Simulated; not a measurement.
# C₃H₅Cl₃: one molecule under many settings

Aim: run C₃H₅Cl₃ under a spread of inputs, and see what each costs and gives.

Computed with an electronic-structure code, Gaussian basis. Level: the settings change from run to run.

### Step 1. The molecule

An earlier PBE0-D4 in a triple-zeta def2 set relaxation fixed the geometry.

SMILES `ClCC(Cl)CCl`, 11 atoms, charge 0, spin multiplicity 1.

Atoms are counted from 1 here; the program's logs count them from 0.

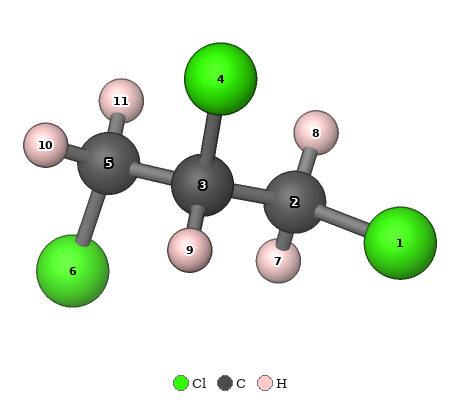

The structure; chlorine green, carbon dark grey, hydrogen pink; atoms are numbered from 1 in the order of the file.

### Step 2. B2GP-PLYP/cc-pVTZ

Options: coordinates scaled by 0.92, relativity set to none, the search for lower states set to light.

in.yaml reads:

```yaml
crystal:
  periodic: [false, false, false]
  atoms:
    - {symbol: Cl, position_ang: [-2.481173, -0.621294, -0.037624]}
    - {symbol: C, position_ang: [-1.062272, 0.079867, -0.427479]}
    - {symbol: C, position_ang: [-0.007326, -0.410126, 0.331376]}
    - {symbol: Cl, position_ang: [0.306877, -1.976548, -0.057115]}
    - {symbol: C, position_ang: [1.174804, 0.299038, 0.119656]}
    - {symbol: Cl, position_ang: [1.043334, 1.838918, 0.666617]}
    - {symbol: H, position_ang: [-1.159894, 1.063268, -0.259980]}
    - {symbol: H, position_ang: [-0.900240, -0.080117, -1.403984]}
    - {symbol: H, position_ang: [-0.246412, -0.402360, 1.305344]}
    - {symbol: H, position_ang: [1.928289, -0.130008, 0.618659]}
    - {symbol: H, position_ang: [1.404022, 0.339372, -0.855452]}
basis:
  gaussian: {orbitals: cc-pVTZ}
hamiltonian: {xc: {name: B2GP-PLYP}, pseudopotentials: {relativity: none}}
scf: {lower_state_search: light}
```

Launch:

```sh
> dft run in.yaml --threads 2 --pin off --events-out ev --progress --plain --max-ram 22528MiB --backend cpu
```

Log:

```text
Functional definition: B2GP-PLYP
  name "B2GP-PLYP"
  cite "Karton, Tarnopolsky, Lamère, Schatz & Martin, J. Phys. Chem. A 112, 12868 (2008) doi:10.1021/jp801805p"
  cite "Becke, Phys. Rev. A 38, 3098 (1988) doi:10.1103/PhysRevA.38.3098"
  cite "Lee, Yang & Parr, Phys. Rev. B 37, 785 (1988) doi:10.1103/PhysRevB.37.785"
  parameter a = 0.65
  parameter c = 0.36
  exchange = (1 - a)*b88_x + a*exact_x
  correlation = (1 - c)*lyp_c + c*(mp2_os + mp2_ss)
1496 factors; integrals over basis functions are off by at most 9.5e-4 eV
mean field evaluation 1: about -40727.5803 eV, gradient 3.9e1 eV
mean field evaluation 2: about -40727.8985 eV, gradient 3.9e1 eV
mean field evaluation 4: about -40731.0952 eV, gradient 5.0e0 eV
mean field evaluation 8: about -40731.1561 eV, gradient 6.7e-2 eV
mean field evaluation 16: about -40731.1561 eV, gradient 2.4e-5 eV
mean field -40731.15613518 eV, -1496.8423793987 hartree, gradient 6.1e-6 eV, S^2 0.000000; 0 other end points of the search recorded, 0 dependent functions left out
18 core orbitals not correlated: weight in the atoms' cores, before any rotation towards them, 1.000 or more for the frozen orbitals, at most 0.000 for the correlated occupied ones
reference -40731.15626431 eV, -1496.8423841440 hartree; 19, 19 occupied and 225, 225 virtual orbitals, 1496 factors
second order -33.79013923 eV of doubles, -0.00000000 eV of singles
Total energy: -40743.32071443 eV, -1497.2894194406 hartree
```

It took 11 s on 2 threads of AMD EPYC 7R13, shared host; peak memory 0.86 GiB.

### Step 3. r2SCAN50/cc-pVDZ

Set apart from the defaults: charge -1, multiplicity 2, D4 dispersion, the search for lower states set to light.

in.yaml reads:

```yaml
crystal:
  periodic: [false, false, false]
  atoms:
    - {symbol: Cl, position_ang: [-2.696927, -0.675319, -0.040896]}
    - {symbol: C, position_ang: [-1.154644, 0.086812, -0.464651]}
    - {symbol: C, position_ang: [-0.007963, -0.445789, 0.360191]}
    - {symbol: Cl, position_ang: [0.333561, -2.148421, -0.062082]}
    - {symbol: C, position_ang: [1.276961, 0.325041, 0.130061]}
    - {symbol: Cl, position_ang: [1.134059, 1.998824, 0.724584]}
    - {symbol: H, position_ang: [-1.260755, 1.155726, -0.282587]}
    - {symbol: H, position_ang: [-0.978521, -0.087084, -1.526070]}
    - {symbol: H, position_ang: [-0.267839, -0.437348, 1.418853]}
    - {symbol: H, position_ang: [2.095967, -0.141313, 0.672455]}
    - {symbol: H, position_ang: [1.526111, 0.368882, -0.929839]}
basis:
  gaussian: {orbitals: cc-pVDZ}
total_charge: -1
magnetization: {spin_polarized: true, initial_magnetization: 1}
hamiltonian: {xc: {name: r2SCAN50}, dispersion: d4}
scf: {lower_state_search: light}
output: {forces: true}
```

Launched as before.

Log, cut to the lines that bear on the results:

```text
Functional definition: r2SCAN50
  name "r2SCAN50"
  cite "Bursch, Neugebauer, Ehlert & Grimme, J. Chem. Phys. 156, 134105 (2022) doi:10.1063/5.0086040"
  cite "Furness, Kaplan, Ning, Perdew & Sun, J. Phys. Chem. Lett. 11, 8208 (2020) doi:10.1021/acs.jpclett.0c02405"
  cite "Furness, Kaplan, Ning, Perdew & Sun, J. Phys. Chem. Lett. 11, 9248 (2020) doi:10.1021/acs.jpclett.0c03077"
  parent r2scan
[...]
1192 factors; integrals over basis functions are off by at most 1.3e-3 eV
[...]
mean field -40753.98324912 eV, -1497.6812603631 hartree, gradient 1.3e-5 eV, S^2 0.753475; 4 other end points of the search recorded, 0 dependent functions left out
[...]
reference -40753.98325471 eV, -1497.6812605686 hartree; 38, 37 occupied and 83, 84 virtual orbitals, 1192 factors
Total energy: -40754.10208861 eV, -1497.6856276340 hartree
[...]
Atom 1 at    -1.154644     0.086812    -0.464651 Å, force     2.209984     0.743359     0.579758 eV/Å
Atom 2 at    -0.007963    -0.445789     0.360191 Å, force     0.255294     6.563852     0.388297 eV/Å
Atom 3 at     0.333561    -2.148421    -0.062082 Å, force     1.025235    -6.833892    -1.625261 eV/Å
Atom 4 at     1.276961     0.325041     0.130061 Å, force    -2.409352    -3.188425    -0.487363 eV/Å
Atom 5 at     1.134059     1.998824     0.724584 Å, force     0.451307     3.220027     0.916835 eV/Å
Atom 6 at    -1.260755     1.155726    -0.282587 Å, force    -0.416347     0.005492    -0.084557 eV/Å
Atom 7 at    -0.978521    -0.087084    -1.526070 Å, force     0.151117    -0.051186    -0.268508 eV/Å
Atom 8 at    -0.267839    -0.437348     1.418853 Å, force    -0.010470     0.089201     0.040958 eV/Å
Atom 9 at     2.095967    -0.141313     0.672455 Å, force     0.203949     0.101293     0.288077 eV/Å
Atom 10 at     1.526111     0.368882    -0.929839 Å, force    -0.040305     0.010940    -0.086664 eV/Å
Dipole moment:    -0.039093     0.424329    -0.090829 e Å
```

Wall time 20 s (2 threads of AMD EPYC 7R13, shared host); peak memory 0.55 GiB.

Largest force 7.099 eV/Å, ⟨S²⟩ 0.753.

### Step 4. r2SCAN0/cc-pVDZ

This run has unrestricted orbitals, the search for lower states set to full.

in.yaml, as its differences from that of step 3:

```diff
@@ -16,6 +16,5 @@
   gaussian: {orbitals: cc-pVDZ}
-total_charge: -1
-magnetization: {spin_polarized: true, initial_magnetization: 1}
-hamiltonian: {xc: {name: r2SCAN50}, dispersion: d4}
-scf: {lower_state_search: light}
+magnetization: {spin_polarized: true, initial_magnetization: 0}
+hamiltonian: {xc: {name: r2SCAN0}}
+scf: {lower_state_search: full}
 output: {forces: true}
```

Launched as before.

Log, cut to the lines that bear on the results:

```text
Functional definition: r2SCAN0
  name "r2SCAN0"
  cite "Bursch, Neugebauer, Ehlert & Grimme, J. Chem. Phys. 156, 134105 (2022) doi:10.1063/5.0086040"
  cite "Furness, Kaplan, Ning, Perdew & Sun, J. Phys. Chem. Lett. 11, 8208 (2020) doi:10.1021/acs.jpclett.0c02405"
  cite "Furness, Kaplan, Ning, Perdew & Sun, J. Phys. Chem. Lett. 11, 9248 (2020) doi:10.1021/acs.jpclett.0c03077"
  parent r2scan
[...]
1192 factors; integrals over basis functions are off by at most 1.3e-3 eV
[...]
mean field -40756.52595517 eV, -1497.7747030869 hartree, gradient 2.7e-5 eV, S^2 0.000000; 0 other end points of the search recorded, 0 dependent functions left out
[...]
reference -40756.52596237 eV, -1497.7747033517 hartree; 37, 37 occupied and 84, 84 virtual orbitals, 1192 factors
Total energy: -40756.52596237 eV, -1497.7747033517 hartree
[...]
Atom 1 at    -1.154644     0.086812    -0.464651 Å, force     0.109721    -0.026556     0.043804 eV/Å
Atom 2 at    -0.007963    -0.445789     0.360191 Å, force    -0.008442     0.158041    -0.049677 eV/Å
Atom 3 at     0.333561    -2.148421    -0.062082 Å, force     0.038476    -0.215426    -0.060896 eV/Å
Atom 4 at     1.276961     0.325041     0.130061 Å, force    -0.100232    -0.080946     0.002701 eV/Å
Atom 5 at     1.134059     1.998824     0.724584 Å, force    -0.010662     0.188467     0.071305 eV/Å
Atom 6 at    -1.260755     1.155726    -0.282587 Å, force    -0.011045     0.151799     0.029155 eV/Å
Atom 7 at    -0.978521    -0.087084    -1.526070 Å, force     0.031314    -0.021354    -0.161780 eV/Å
Atom 8 at    -0.267839    -0.437348     1.418853 Å, force    -0.038967     0.012094     0.164332 eV/Å
Atom 9 at     2.095967    -0.141313     0.672455 Å, force     0.121997    -0.072716     0.079996 eV/Å
Atom 10 at     1.526111     0.368882    -0.929839 Å, force     0.040925    -0.000154    -0.167145 eV/Å
Dipole moment:     0.289137     0.156267    -0.119160 e Å
```

Run time: 12 s. Hardware: 2 threads of AMD EPYC 7R13, shared host; peak memory 0.56 GiB.

Largest force 0.227 eV/Å, dipole 1.68 D, ⟨S²⟩ 0.000.

### Step 5. B2PLYP/cc-pVTZ-DK

This run has relativity set to none, the search for lower states set to off.

in.yaml, as its differences from that of step 4:

```diff
@@ -15,6 +15,4 @@
 basis:
-  gaussian: {orbitals: cc-pVDZ}
-magnetization: {spin_polarized: true, initial_magnetization: 0}
-hamiltonian: {xc: {name: r2SCAN0}}
-scf: {lower_state_search: full}
-output: {forces: true}
+  gaussian: {orbitals: cc-pVTZ-DK}
+hamiltonian: {xc: {name: B2PLYP}, pseudopotentials: {relativity: none}}
+scf: {lower_state_search: off}
```

The command is unchanged.

Log, cut to the lines that bear on the results:

```text
Functional definition: B2PLYP
  name "B2PLYP"
  cite "Grimme, J. Chem. Phys. 124, 034108 (2006) doi:10.1063/1.2148954"
  cite "Becke, Phys. Rev. A 38, 3098 (1988) doi:10.1103/PhysRevA.38.3098"
  cite "Lee, Yang & Parr, Phys. Rev. B 37, 785 (1988) doi:10.1103/PhysRevB.37.785"
[...]
1513 factors; integrals over basis functions are off by at most 1.1e-3 eV
[...]
mean field -40708.57684580 eV, -1496.0126058186 hartree, gradient 6.7e-6 eV, S^2 0.000000; 0 other end points of the search recorded, 0 dependent functions left out
18 core orbitals not correlated: weight in the atoms' cores, before any rotation towards them, 1.000 or more for the frozen orbitals, at most 0.000 for the correlated occupied ones
reference -40708.57702649 eV, -1496.0126124590 hartree; 19, 19 occupied and 225, 225 virtual orbitals, 1513 factors
second order -35.72474281 eV of doubles, -0.00000000 eV of singles
WARN: the results are in doubt because the basis set is contracted for relativity, which is off
Total energy: -40718.22270705 eV, -1496.3670846815 hartree
In doubt: the basis set is contracted for relativity, which is off
Checks for a lower state left out: stability, starts, cluster_reference, orbital_swaps, neighbouring_geometries, increment
```

Run time: 6 s. Hardware: 2 threads of AMD EPYC 7R13, shared host; peak memory 0.78 GiB.

### Step 6. B97M-V/ANO-RCC-VTZP

Set apart from the defaults: finite nuclei, high accuracy.

in.yaml, as its differences from that of step 5:

```diff
@@ -15,4 +15,5 @@
 basis:
-  gaussian: {orbitals: cc-pVTZ-DK}
-hamiltonian: {xc: {name: B2PLYP}, pseudopotentials: {relativity: none}}
-scf: {lower_state_search: off}
+  gaussian: {orbitals: ANO-RCC-VTZP, nuclear_model: gaussian}
+hamiltonian: {xc: {name: B97M-V}}
+accuracy: high
+output: {forces: true}
```

The command is unchanged.

Log:

```text
Functional definition: B97M-V
  name "B97M-V"
  cite "Mardirossian & Head-Gordon, J. Chem. Phys. 142, 074111 (2015) doi:10.1063/1.4907719"
  cite "Becke, J. Chem. Phys. 107, 8554 (1997) doi:10.1063/1.475007"
  cite "Vydrov & Van Voorhis, J. Chem. Phys. 133, 244103 (2010) doi:10.1063/1.3521275"
  # Of w^i u^j: cxij and so on, Table III.
  parameter cx00 = 1.000
  parameter cx01 = 1.308
  parameter cx02 = 1.901
  parameter cx10 = 0.416
  parameter cx11 = 3.070
  parameter css00 = 1.000
  parameter css02 = -1.855
  parameter css10 = -5.668
  parameter css32 = -20.497
  parameter css42 = -20.364
  parameter cos00 = 1.000
  parameter cos01 = 1.573
  parameter cos03 = -6.298
  parameter cos10 = 2.535
  parameter cos32 = -6.427
  parameter b = 6.0
  parameter c = 0.01
  gx(w, u) = cx00 + cx01*u + cx02*u^2 + (cx10 + cx11*u)*w
  gss(w, u) = css00 + css02*u^2 + css10*w + (css32*w^3 + css42*w^4)*u^2
  gos(w, u) = cos00 + cos01*u + cos03*u^3 + cos10*w + cos32*w^3*u^2
  exchange = spin_sum(e_x_unif_s*gx(b97_w, b97_u_x))
  correlation = spin_sum(e_c_pw_mod_same_spin*gss(b97_w, b97_u_same))
      + integral(e_c_pw_mod_opposite_spin*gos(b97_w_opposite, b97_u_opposite)) + vv10(b, c)
4946 factors; integrals over basis functions are off by at most 3.6e-9 eV
mean field evaluation 1: about -40862.3922 eV, gradient 5.8e1 eV
mean field evaluation 2: about -40845.2588 eV, gradient 9.8e1 eV
mean field evaluation 4: about -40870.5214 eV, gradient 4.4e0 eV
mean field evaluation 8: about -40870.5563 eV, gradient 3.7e-1 eV
mean field evaluation 16: about -40870.5566 eV, gradient 8.6e-5 eV
mean field -40870.55657402 eV, -1501.9652510369 hartree, gradient 7.1e-8 eV, S^2 0.000000; 0 other end points of the search recorded, 0 dependent functions left out
the calculation of the forces begins
reference -40870.55658369 eV, -1501.9652513924 hartree; 37, 37 occupied and 225, 225 virtual orbitals, 4946 factors
Total energy: -40870.55658369 eV, -1501.9652513924 hartree
Relativity: scalar
Atom 0 at    -2.696927    -0.675319    -0.040896 Å, force    -0.063383    -0.049617     0.028332 eV/Å
Atom 1 at    -1.154644     0.086812    -0.464651 Å, force     0.183300     0.173446    -0.134776 eV/Å
Atom 2 at    -0.007963    -0.445789     0.360191 Å, force    -0.091441     0.211672     0.191053 eV/Å
Atom 3 at     0.333561    -2.148421    -0.062082 Å, force     0.015318    -0.074514    -0.040504 eV/Å
Atom 4 at     1.276961     0.325041     0.130061 Å, force     0.144234    -0.251128    -0.116126 eV/Å
Atom 5 at     1.134059     1.998824     0.724584 Å, force    -0.021554     0.090722     0.042758 eV/Å
Atom 6 at    -1.260755     1.155726    -0.282587 Å, force     0.021457    -0.212678    -0.039601 eV/Å
Atom 7 at    -0.978521    -0.087084    -1.526070 Å, force    -0.020768     0.035655     0.190066 eV/Å
Atom 8 at    -0.267839    -0.437348     1.418853 Å, force     0.043405     0.003801    -0.185928 eV/Å
Atom 9 at     2.095967    -0.141313     0.672455 Å, force    -0.164629     0.091283    -0.124595 eV/Å
Atom 10 at     1.526111     0.368882    -0.929839 Å, force    -0.045938    -0.018642     0.189321 eV/Å
Dipole moment:     0.269667     0.148291    -0.107755 e Å
```

Wall time 6.9 min (2 threads of AMD EPYC 7R13, shared host); peak memory 2.8 GiB.

Largest force 0.312 eV/Å, dipole 1.57 D.

(Continued in part 2 of 2.)
